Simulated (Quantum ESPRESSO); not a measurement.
# Energy of Mn₃InC against its magnetic moment

Mn₃InC in the cubic space group Pm3̄m, with a = 3.949 Å. The total spin moment was held at a series of values (the cell holds 5 atoms), computed with PBEsol in Quantum ESPRESSO (a plane-wave cutoff of 544 eV and 8 × 8 × 8 k-points). The second plot shows the slope dE/dM, which is the magnetic field needed to hold each moment (1 meV/μB is 17.3 T). Energies count from the state without a moment.

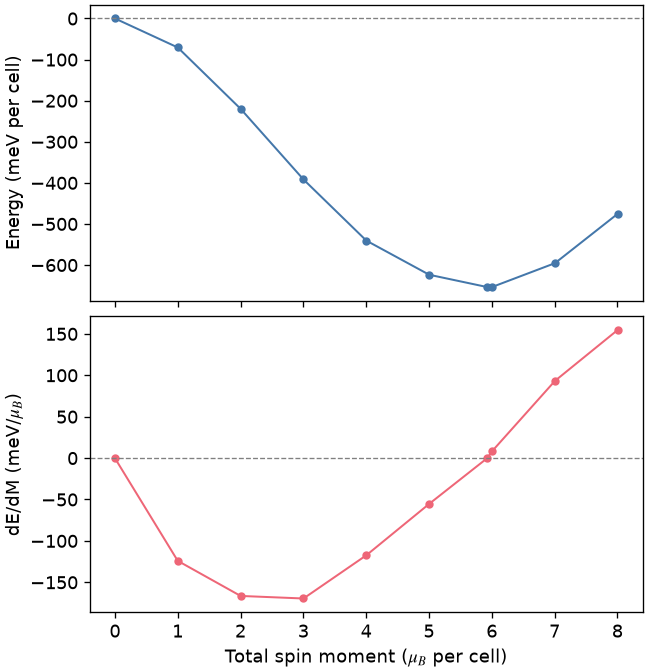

The energy falls as soon as a moment forms, so the state without spin is unstable, as by Stoner's criterion. A run with a free moment settles at 5.93 μB per cell, where the slope vanishes. The lowest point of the curve is 654 meV below the state without spin. Holding 8.01 μB would take about 2700 T. Antiferromagnetic orders need runs of their own, so this doesn't tell whether one of them lies lower. The cell is a computed one from the Materials Project, not a measured one.

Measured cost of this study's runs, whether or not they are used above (Quantum ESPRESSO's pw.x, SCF, PBEsol, spin-polarised, Mn3InC, 5 atoms, k-mesh 8×8×8, cutoff 544.2 eV): 10 runs, 42 to 55 s each, on 2 MPI ranks of AMD EPYC 7R32 (Zen 2), shared host.

[This study's Quantum ESPRESSO runs used version 7.5.]
